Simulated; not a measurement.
# CuAu3: single-point calculation

- system: CuAu3 (Pm-3m, 4 atoms in the cell)
- method: DFT PBEsol, scalar-relativistic, plane waves, PAW, no spin polarisation

The structure derives from an entry of the Crystallography Open Database. It belongs to a series of runs on one base structure; here: bands on a fine mesh, Fermi surface.

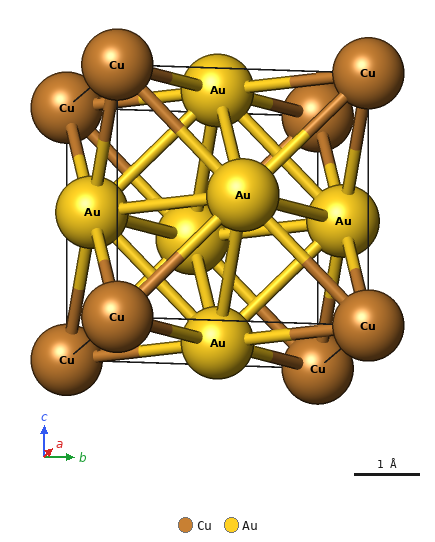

Fig. 1: The structure (ball-and-stick view of the cell of the calculation, seen at an oblique angle). An atom can appear more than once, as a periodic image. Near neighbours in the periodic cell (some may lie outside the picture): Cu has 12 Au at 2.81 Å; Au has 8 Au at 2.81 Å and 4 Cu at 2.81 Å.

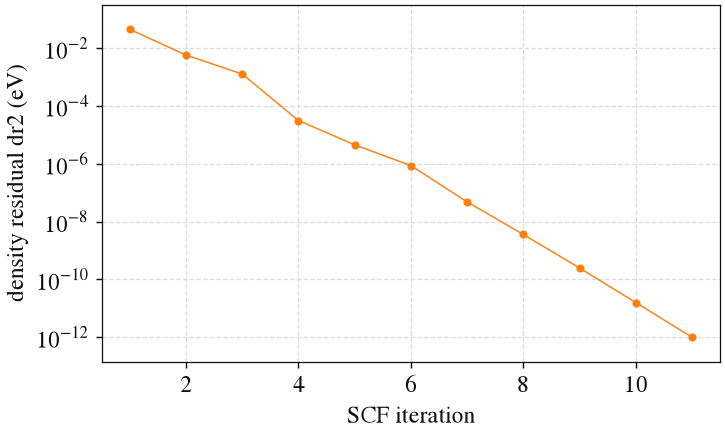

Fig. 2: Convergence of the self-consistent field: density residual dr2 against the SCF iteration. The residual falls at every step.

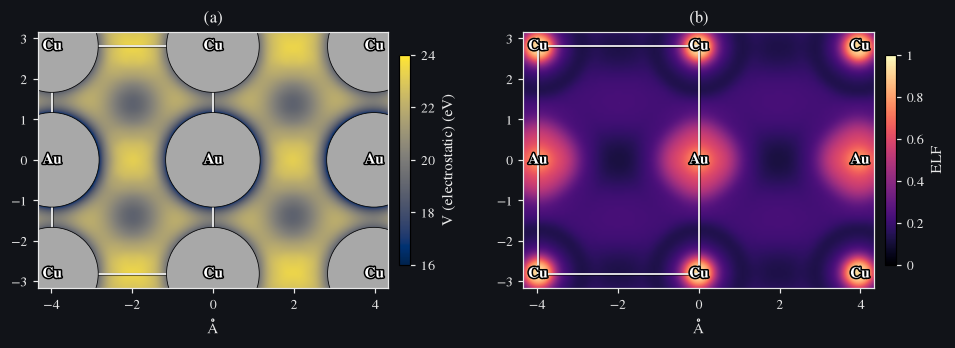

Fig. 3: (a) electrostatic potential (local pseudopotential plus Hartree) felt by an electron; (b) ELF on the (101) plane of the conventional cell. Grey discs, where drawn, cover atomic cores. The section cuts through Cu and Au sites. Cu–Au (2.81 Å): the ELF is about 0.20 at the midpoint (no localised pair between them). The strong features right at Cu and Au lie inside the PAW spheres (semicore, d or f shells) and say nothing about bonding. Outside the cores the potential energy rises away from the atoms and is highest about 2.0 Å from the nearest atoms; outside the discs it spans about 7 eV, and its zero is arbitrary. The fields are those of the smooth PAW valence density.

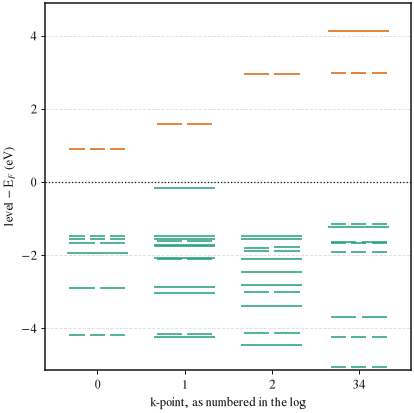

Fig. 4: Kohn–Sham levels near the Fermi level (dotted) at the few k-points that the log prints; levels within 0.02 eV of each other stand side by side. The system is metallic on the full mesh.

The input and output of the run follow.

Input:
```yaml
crystal:
  lattice:
    - [3.9800001683, 0.0, 0.0]
    - [0.0, 3.9800001683, 0.0]
    - [0.0, 0.0, 3.9800001683]
  atoms:
    - { symbol: Cu, position: [0.0, 0.0, 0.0] }
    - { symbol: Au, position: [0.0, 0.5, 0.5] }
    - { symbol: Au, position: [0.5, 0.0, 0.5] }
    - { symbol: Au, position: [0.5, 0.5, 0.0] }
basis:
  ecutwfc: 420
  ecutrho_ratio: 4
kpoints:
  mp_grid: { grid: [8, 8, 8] }
hamiltonian:
  xc: pbesol
scf:
  occupations: { method: gaussian, width: 0.05 }
output:
  forces: true
  stress: true
  eigenvalues: true
  eigenstates:
    nscf_kmesh: { grid: [12, 12, 12] }
    de_dk: true
    e_range: [-2.5, 2.5]
  write_density: true
  write_potential: true
  elf: true
  volumetric_format: npy
```

Launch command:
```bash
dft run input.yaml --threads 4 --pin off --max-ram 9216MiB --backend cpu --events-out ev --progress --plain --runs-dir out
```

Output:
```
Engine: dft, aarch64-unknown-linux-gnu
Pseudopotentials: kind: paw
Pseudopotential: Cu, paw, valence charge 19, recommended cutoff 420 eV (normal), Cu.paw
Pseudopotential: Au, paw, valence charge 19, recommended cutoff 420 eV (normal), Au.paw
Functional definition: PBEsol
  exchange = pbesol_x
  correlation = pbesol_c
Crystal: 4 atoms, lattice volume = 63.045 Å³
Basis set: ecut = 420 eV, 1237 PW (Γ), exchange–correlation on 54×54×54 points (8 copies of the dense FFT grid, shifted against one another)
Bands: 46, of which v1, the nominal top of the filled ones, is band 38 counted from 1 (37 counted from 0)
Symmetry: 48 space group operations
Space group: Pm-3m (ITA 221), of the structure as read, at distance tolerance 4.0e-5 Å
k-points: 35 of 512
Non-local potential: Cu, projectors of the file, l = 0: 3, l = 1: 2, l = 2: 3, l = 3: 1
Non-local potential: Au, projectors of the file, l = 0: 3, l = 1: 2, l = 2: 2, l = 3: 1
PAW form: soft (Blöchl's): semilocal exchange-correlation on the pseudo side does not see the compensation charge
PAW frozen core: Cu, regenerated for the run's functional, and the local potential with it (the file was generated under x = pbe(κ = 0.804, μ = 0.2195149727645171), c = pbe(β = 0.06672455060314922))
PAW frozen core: Au, regenerated for the run's functional, and the local potential with it (the file was generated under x = pbe(κ = 0.804, μ = 0.2195149727645171), c = pbe(β = 0.06672455060314922))
PAW one-centre angular grid: Cu, 590 points (default); XC on 64 Gauss nodes
PAW one-centre angular grid: Au, 590 points (default); XC on 64 Gauss nodes
Initial density: superposition of atomic densities (neutral atoms: chi_scale 0, normalization atom), corrected by the library's trained network
Initial wavefunctions: pseudopotential atomic-orbital guess
Functional: x = pbesol(κ = 0.804, μ = 0.12345679012345678), c = pbesol(β = 0.046)
SCF iter   1: F=—  HF=-45610.162360 eV  |F-HF|=—  |Δ(HF+E_count)|=         —  Δρ=1.05e-2  dr2=4.53e-2  ethr=1.77e-3  ⟨swp⟩=6.2  Hψ=5456  notcnv=0  defer=12
preconditioner: auto → Kerker (q_TF=auto, 2.815 Å⁻¹)  [metal: Δε(μ)=0.021 eV  Ē_g=10.613 eV  σ=0.050 eV  W_gap=0.23  n_scr=26 (ndim 8)  ℏωp=31.0 eV  f_vac=0.000  D(μ)=1.84/eV (n_scr^D=18)]
SCF iter   2: F=—  HF=-45610.153930 eV  |F-HF|=—  |Δ(HF+E_count)|=   8.43e-3  Δρ=3.14e-3  dr2=5.86e-3  ethr=5.96e-5  ⟨swp⟩=2.6  Hψ=3066  notcnv=0  defer=87
SCF iter   3: F=—  HF=-45610.152375 eV  |F-HF|=—  |Δ(HF+E_count)|=   1.55e-3  Δρ=1.64e-3  dr2=1.29e-3  ethr=7.71e-6  ⟨swp⟩=2.7  Hψ=2409  notcnv=0  defer=87
SCF iter   4: F=—  HF=-45610.152037 eV  |F-HF|=—  |Δ(HF+E_count)|=   3.38e-4  Δρ=2.97e-4  dr2=3.18e-5  ethr=1.70e-6  ⟨swp⟩=2.0  Hψ=2090  notcnv=0  defer=87
SCF iter   5: F=—  HF=-45610.152037 eV  |F-HF|=—  |Δ(HF+E_count)|=   5.73e-7  Δρ=9.70e-5  dr2=4.58e-6  ethr=4.19e-8  ⟨swp⟩=2.0  Hψ=2834  notcnv=0  defer=87
SCF iter   6: F=—  HF=-45610.152044 eV  |F-HF|=—  |Δ(HF+E_count)|=   7.10e-6  Δρ=3.30e-5  dr2=8.75e-7  ethr=6.02e-9  ⟨swp⟩=2.0  Hψ=2701  notcnv=0  defer=87
SCF iter   7: F=—  HF=-45610.152044 eV  |F-HF|=—  |Δ(HF+E_count)|=   9.52e-8  Δρ=7.91e-6  dr2=4.86e-8  ethr=1.15e-9  ⟨swp⟩=2.0  Hψ=2694  notcnv=0  defer=87
SCF iter   8: F=—  HF=-45610.152044 eV  |F-HF|=—  |Δ(HF+E_count)|=   6.72e-9  Δρ=1.93e-6  dr2=3.62e-9  ethr=6.39e-11  ⟨swp⟩=2.0  Hψ=1729  notcnv=0  defer=87
SCF iter   9: F=—  HF=-45610.152044 eV  |F-HF|=—  |Δ(HF+E_count)|=  7.28e-10  Δρ=5.64e-7  dr2=2.51e-10  ethr=4.76e-12  ⟨swp⟩=2.1  Hψ=2328  notcnv=0  defer=87
SCF iter  10: F=—  HF=-45610.152044 eV  |F-HF|=—  |Δ(HF+E_count)|=  3.64e-11  Δρ=1.22e-7  dr2=1.59e-11  ethr=1.00e-12  ⟨swp⟩=1.0  Hψ=1514  notcnv=0  defer=87
SCF iter  11: F=-45610.152044 eV  HF=-45610.152044 eV  |F-HF|=2.91e-11  |Δ(HF+E_count)|=  2.18e-11  Δρ=3.47e-8  dr2=1.01e-12  ethr=1.00e-12  ⟨swp⟩=9.5  Hψ=7506  notcnv=0
SCF 1 converged in 11 iterations: F = -45610.152044 eV  dr2 = 1.01e-12
  greatest PAW one-centre occupation: 1.001 electrons in one spin orbital (limit 2), on the Au atom at site 3 (counted from 0), in its partial waves of l = 0
NSCF: frozen V_eff on 84 k-points
SCF converged after 11 iterations
Free energy (F): -45610.152044 eV
Harris-Foulkes:  -45610.152044 eV  (|F-HF|=2.91e-11)
Internal energy: -45610.149865 eV  (E = F + TS)
E sigma→0 (E₀):  -45610.150954 eV
Entropy (-TS):   -0.002179 eV (-0.545 meV/atom)
Fermi energy:    19.846921 eV
--- Per-component energies (eV) ---
  E_band       = -972.622403
  E_kinetic    = 2113.976437
  E_local      = -9335.907628  (includes V_loc(G=0)·N_el)
  E_nonlocal   = 630.490667
  E_hartree    = 4054.677073
  E_xc         = -768.588410
  E_vxc        = -938.989489  (∫ρ·V_xc dr)
  E_paw        = -30329.374741  (= ΣΔE_a)
  E_vpaw       = -1551.551055  (= ΣTr[D̂ρ^β])
  E_aug_tail   = 0.004519  (compensation charges beyond the density's cutoff)
  E_ewald      = -11976.562421
  E_core_change = 1.134639  (= ΣΔE_core)
  E_smearing   = -0.002179  (= −TS)
  E_closure    = 0.000000  (closes the sum)
  Σ components = -45610.152044   (vs F -45610.152044, Δ=0.00e0)
--- Forces (eV/Å), atoms counted from 1 ---
  atom   1  Cu     0.00000000     0.00000000     0.00000000
  atom   2  Au     0.00000000    -0.00000000    -0.00000000
  atom   3  Au     0.00000000    -0.00000000    -0.00000000
  atom   4  Au     0.00000000     0.00000000     0.00000000
  max |Σ_I F_I| component: 1.69e-28 eV/Å
--- Stress (GPa, compression-positive) ---
       -0.537023       0.000000       0.000000
       -0.000000      -0.537023       0.000000
        0.000000       0.000000      -0.537023
  P = ⅓ Tr σ = -0.5370 GPa (-5.370 kbar)
--- Band table (eV; the first three rows and the last of 35) ---
  k-point 0: bands = ["-91.9095", "-85.9372", "-85.9196", "-85.9196", "-49.4550", "-49.4550", "-49.4550", "-37.4353", "-37.4353", "-37.4353", "-37.2969", "-37.2969", "-37.2969", "-37.2347", "-37.2347", "-37.2347", "9.7899", "12.2744", "13.1108", "13.1108", "13.1108", "13.2216", "13.2216", "15.6694", "15.6694", "15.6694", "16.9451", "16.9451", "17.9054", "18.1653", "18.1653", "18.2816", "18.2816", "18.2816", "18.3710", "18.3710", "18.3710", "20.7448", "20.7448", "20.7448", "25.7553", "25.7553", "26.5592", "29.5126", "29.5126", "29.5126"]
  k-point 1: bands = ["-91.9095", "-85.9366", "-85.9202", "-85.9196", "-49.4550", "-49.4550", "-49.4550", "-37.4312", "-37.4312", "-37.4281", "-37.2980", "-37.2980", "-37.2972", "-37.2425", "-37.2378", "-37.2378", "9.9749", "12.3857", "13.1612", "13.2079", "13.2079", "13.2504", "13.3608", "15.5934", "15.6907", "15.6907", "16.8202", "16.9684", "17.7432", "17.7432", "17.7718", "18.0891", "18.1282", "18.2397", "18.2397", "18.2819", "18.3712", "19.6906", "21.4392", "21.4392", "25.7095", "25.9567", "27.4564", "29.5018", "29.5018", "29.5539"]
  k-point 2: bands = ["-91.9095", "-85.9350", "-85.9218", "-85.9196", "-49.4551", "-49.4550", "-49.4550", "-37.4202", "-37.4202", "-37.4074", "-37.3016", "-37.3016", "-37.2977", "-37.2647", "-37.2453", "-37.2453", "10.5087", "12.6832", "13.2970", "13.3013", "13.4941", "13.4941", "13.7502", "15.3965", "15.7077", "15.7077", "16.4678", "16.8404", "16.8404", "17.0153", "17.3919", "17.7333", "17.9603", "17.9603", "18.0445", "18.0625", "18.2826", "18.3715", "22.7961", "22.7961", "25.5366", "25.5917", "28.8210", "28.8210", "29.2637", "29.4418"]
  k-point 34: bands = ["-91.9094", "-85.9254", "-85.9254", "-85.9254", "-49.4551", "-49.4551", "-49.4551", "-37.5154", "-37.3955", "-37.3955", "-37.3955", "-37.2629", "-37.2629", "-37.2279", "-37.2279", "-37.2279", "12.5089", "12.5609", "12.5609", "12.5609", "14.7998", "14.7998", "14.7998", "15.6163", "15.6163", "15.6163", "16.1581", "16.1581", "17.9284", "17.9284", "17.9284", "18.1712", "18.1712", "18.1712", "18.2119", "18.2119", "18.6263", "18.6830", "18.6830", "18.6830", "22.8179", "22.8179", "22.8179", "23.9653", "34.4286", "34.8037"]
--- Fermi surface from the table of eigenstates, both spin states counted (twice the sheets' area in a run without spin) ---
  How far the three rows differ hints at the mesh's error and does not bound it.
  reading                E - E_F (eV)   area (Å⁻²)  resistivity times mean free path along x, y, z (Ω·m²), under one mean free path over the surface
  by tetrahedra                0.0184       26.721  1.1441e-15  1.1441e-15  1.1441e-15
  by the states' slopes  not read: the table lacks a row of a band that the level cuts (widen output.eigenstates.e_range, raise output.eigenstates.top_band)
  on every second point       -0.0232       13.508  2.2633e-15  2.2633e-15  2.2633e-15
```

Results in brief:

```csv
quantity,value
outcome,converged
space group (tolerance 0.01 Å),Pm-3m (221)
electrons treated,76
free energy,−45610.1520 eV
Fermi energy,19.847 eV
gap on the k-point mesh,none (metallic)
pressure,−0.54 GPa
largest force (length of the vector),under 0.001 eV/Å
hardware,"4 threads of Arm Neoverse V2, 24 GiB of memory available, shared host"
wall time,4.3 s (CPU time 16 s)
peak memory,0.46 GiB
```

Remarks:

Spin–orbit coupling is left out, which matters for Au.
